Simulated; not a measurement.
## Single-point calculation of Co$_{3}$O$_{4}$ (part 1 of 3)

Co$_{3}$O$_{4}$ (Fd-3m, 14 atoms in the cell), computed with DFT PBE+U, scalar-relativistic, plane waves, PAW, Ueff = 3.3 eV on Co d, spin-polarised.

The structure derives from an entry of the Crystallography Open Database. Figures and captions count atoms from 1; the log counts them from 0 in places.

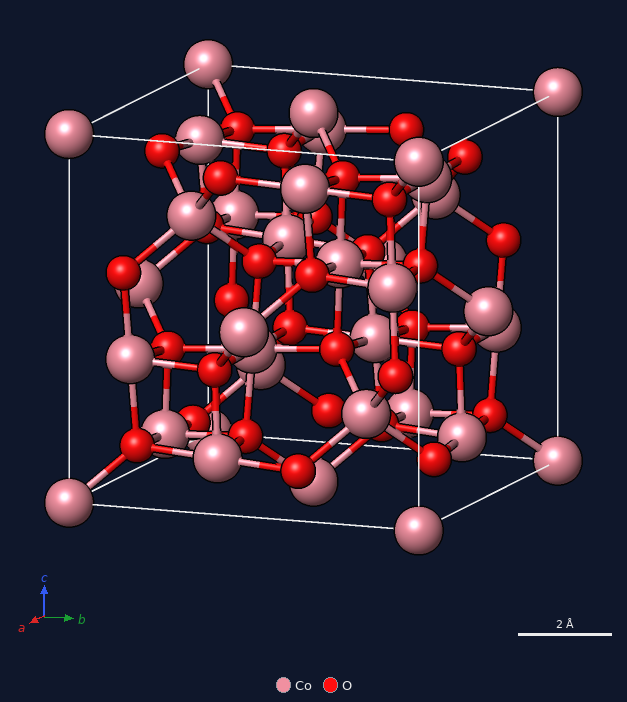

The input geometry (ball-and-stick view of the cell 4 times as large as that of the calculation, set on its symmetry axes, seen slightly off an axis).

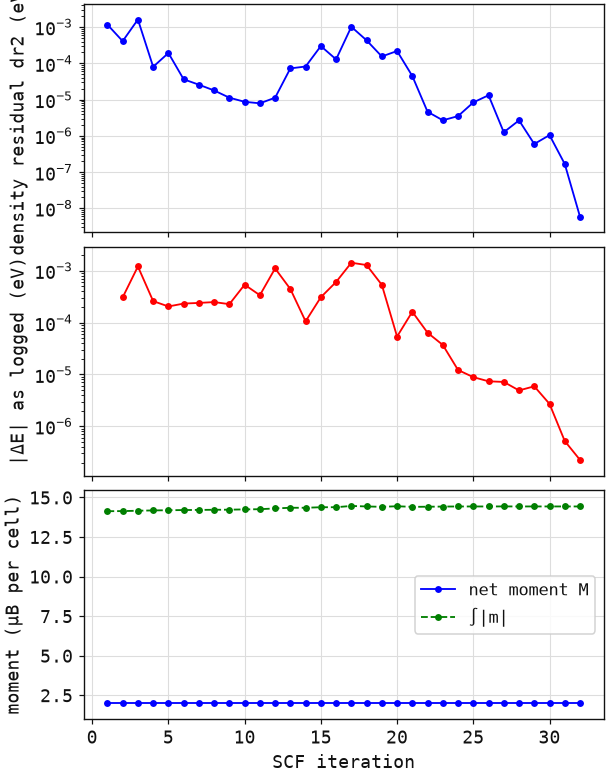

Convergence of the self-consistent field: density residual dr2, size of the energy change and magnetic moment against the SCF iteration. The residual falls unevenly and jumps up by a factor of two or more 7 times on the way down. The net moment stays at 2.0 μB per cell.

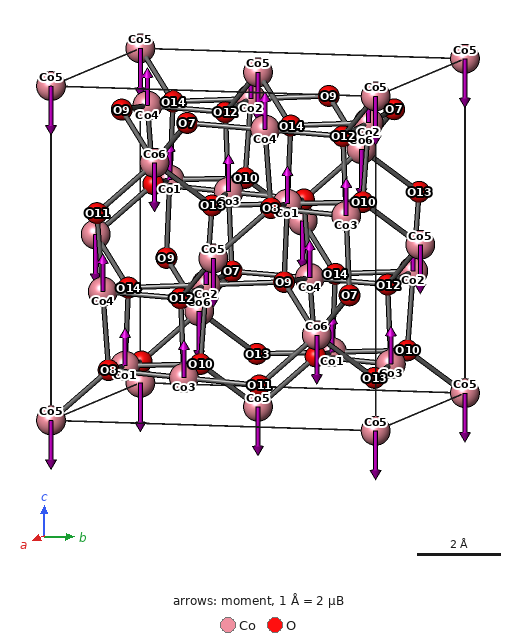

Magnetic moments of the sites as pink arrows (ball-and-stick view of the cell 4 times as large as that of the calculation, set on its symmetry axes, seen slightly off an axis; atoms are numbered from 1 in the order of the input); small moments hardly show. The run is collinear, so the axis drawn is arbitrary. Site moments: Co5, Co6 (−2.43 μB); Co1, Co2, Co3, Co4 (1.88 μB); all 8 O atoms (−0.09 μB). They are counted near the atoms and needn't add up to the moment of the cell.

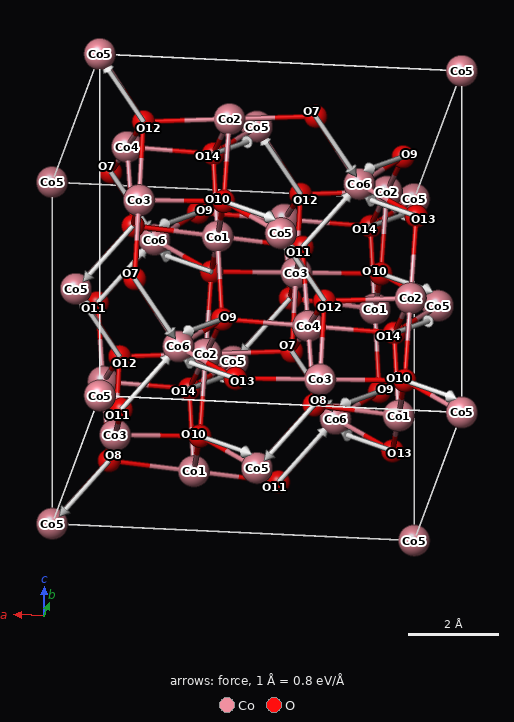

Forces on the atoms as white arrows (ball-and-stick view of the cell 4 times as large as that of the calculation, set on its symmetry axes, seen at an oblique angle; atoms are numbered from 1 in the order of the input). The largest act on all 8 O atoms (1.37 eV/Å). The geometry is not a stationary point of this energy.

The input and output of the run follow.

## Input
```yaml
crystal:
  lattice:
    - [0.0, 4.0813903857, 4.0813903857]
    - [4.0813903857, 0.0, 4.0813903857]
    - [4.0813903857, 4.0813903857, 0.0]
  atoms:
    - { symbol: Co, position: [0.625, 0.625, 0.625], spin: 4.0 }
    - { symbol: Co, position: [0.125, 0.625, 0.625], spin: 4.0 }
    - { symbol: Co, position: [0.625, 0.625, 0.125], spin: 4.0 }
    - { symbol: Co, position: [0.625, 0.125, 0.625], spin: 4.0 }
    - { symbol: Co, position: [0.0, 0.0, 0.0], spin: -4.0 }
    - { symbol: Co, position: [0.25, 0.25, 0.25], spin: -4.0 }
    - { symbol: O, position: [0.3891126129, 0.3891126129, 0.3891126129] }
    - { symbol: O, position: [0.4173378387, 0.8608873871, 0.8608873871] }
    - { symbol: O, position: [0.3891126129, 0.3891126129, 0.8326621613] }
    - { symbol: O, position: [0.8608873871, 0.4173378387, 0.8608873871] }
    - { symbol: O, position: [0.8326621613, 0.3891126129, 0.3891126129] }
    - { symbol: O, position: [0.8608873871, 0.8608873871, 0.8608873871] }
    - { symbol: O, position: [0.3891126129, 0.8326621613, 0.3891126129] }
    - { symbol: O, position: [0.8608873871, 0.8608873871, 0.4173378387] }
basis:
  ecutwfc: 420
  ecutrho_ratio: 4
kpoints:
  mp_grid: { grid: [6, 6, 6] }
hamiltonian:
  xc: pbe
  hubbard: { sites: [{ species: Co, l: d, u_eff: 3.3 }] }
scf:
  occupations: { method: gaussian, width: 0.05 }
  lower_state_search: "off"
output:
  forces: true
  stress: true
  eigenvalues: true
  populations: true
  hubbard: { sites: [{ species: Co, l: d }] }
magnetization:
  spin_polarized: true
checkpoint:
  read: start.run
  write: ck
  compress: false
  write_wavefunctions: false
  write_every: 100000
```

Launch command:
```bash
dft run input.yaml --threads 4 --pin off --max-ram 10240MiB --backend cpu --events-out ev --progress --plain --runs-dir out
```

## What the program printed
```
checkpoint.read: the saved state is not known to keep all of this run's symmetry; the run is made under 8 of its 48 symmetry operations, on 36 k-points of its mesh in the place of 16
Co: projections on atomic orbitals take those of the free atom [Ne] 3s2 3p6 3d7 4s2, of charge +0.00 (hamiltonian.pseudopotentials.projection_atoms); the dataset's partial waves leave at most 1.4e-6 of an orbital's norm unspanned inside its sphere
O: projections on atomic orbitals take those of the free atom [He] 2s2 2p4, of charge +0.00 (hamiltonian.pseudopotentials.projection_atoms); the dataset's partial waves leave at most 1.9e-8 of an orbital's norm unspanned inside its sphere
Engine: dft, x86_64-unknown-linux-gnu
Pseudopotentials: kind: paw
Pseudopotential: Co, paw, valence charge 17, recommended cutoff 420 eV (normal), Co.paw
Pseudopotential: O, paw, valence charge 6, recommended cutoff 420 eV (normal), O.paw
Functional definition: PBE
  parameter kappa = 0.804
  parameter beta = 0.06672455060314922
  exchange = pbe_x(kappa = kappa, mu = beta*pi^2/3)
  correlation = pbe_c(beta = beta)
Crystal: 14 atoms, lattice volume = 135.974 Å³
Basis set: ecut = 420 eV, 2685 PW (Γ), exchange–correlation on 80×80×80 points (8 copies of the dense FFT grid, shifted against one another)
Bands: 105, of which v1, the nominal top of the filled ones, is band 75 counted from 1 (74 counted from 0)
Symmetry: 8 space group operations
k-points: 36 of 216
Non-local potential: Co, projectors of the file, l = 0: 3, l = 1: 2, l = 2: 3, l = 3: 1
Non-local potential: O, projectors of the file, l = 0: 2, l = 1: 2, l = 2: 1
PAW form: soft (Blöchl's): semilocal exchange-correlation on the pseudo side does not see the compensation charge
PAW one-centre angular grid: Co, 590 points (default); XC on 64 Gauss nodes
PAW one-centre angular grid: O, 110 points (default); XC on 64 Gauss nodes
Initial density: read from a saved state, or passed on in memory by an earlier SCF of this step, an earlier step, the calling program or the single point that the run made first
Stability of the state it starts from, as read at its close in the collinear treatment: could not be told (lowest Ritz value 0.033 of the free energy's curvature over one without interaction, by its minimisation under the symmetry group of the SCF that read it); nothing settles its magnetic order
Starting moments: Σ|m| = 24 μB on 6 of 14 sites; this step starts from the density that it was given
Initial wavefunctions: pseudopotential atomic-orbital guess
Functional: x = pbe(κ = 0.804, μ = 0.2195149727645171), c = pbe(β = 0.06672455060314922)
iter 1 solved again at ethr=6.65e-7 eV; its pass at ethr=3.10e-3 eV (dr2=9.98e-4 eV) is discarded
```

Cost: the PBE+U single point behind this (14 atoms in its input) took 47 s of wall time on 4 threads of Intel Xeon Platinum 8375C (Ice Lake), with a peak memory of 1.3 GiB. The host was shared with other jobs. The program was a development build.
